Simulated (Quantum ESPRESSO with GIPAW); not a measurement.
# Chemical-shift anisotropy of ¹⁹F in LiNbF₆

LiNbF₆ in the trigonal space group R3̄. The magnetic shielding tensors come from a GIPAW calculation (PBEsol, Quantum ESPRESSO), after the atoms had been relaxed in the given cell. The plot shows what the F site would give in a powder that doesn't spin, from the shielding tensor alone; couplings to other nuclei are left out, and 9.5 ppm of broadening is added. No reference line is used, so all values count from the isotropic shift.

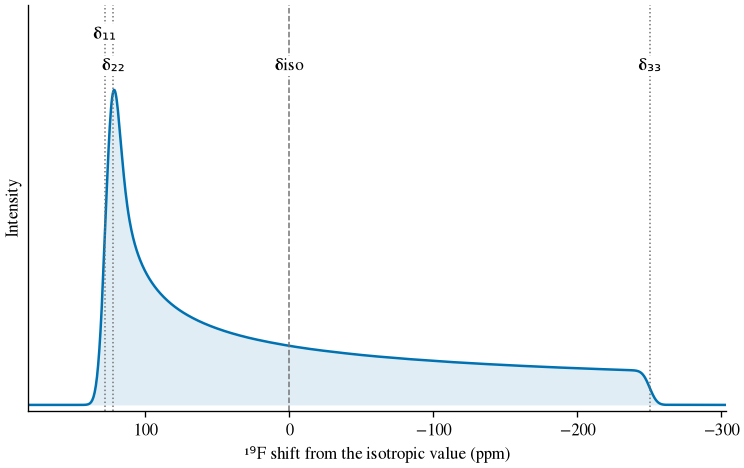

Each F atom has one Nb and one Li at 1.90 to 2.00 Å. The pattern's two ends give δ₁₁ = 128.1 ppm and δ₃₃ = −250.2 ppm, its peak δ₂₂ = 122.1 ppm. The span is 378.3 ppm. Fast spinning at the magic angle would gather all this into one line at zero, the mean of the three. Whether LiNbF₆ takes this structure at room conditions isn't tested here.

Measured cost of this study's runs, whether or not they are used above (PBEsol, LiNbF6, 8 atoms, k-mesh 3×3×3, cutoff 55 Ry), all on 4 MPI ranks of Arm Neoverse V1, shared host:

| program | run | wall time |
| --- | --- | --- |
| Quantum ESPRESSO | SCF | 22 s |
| Quantum ESPRESSO's gipaw.x | NMR shieldings | 3 min |

Each time is that of one step. Some steps read the files of earlier runs, which need not all be listed here.

[This study's Quantum ESPRESSO runs used a patched development version (8.0dev).]
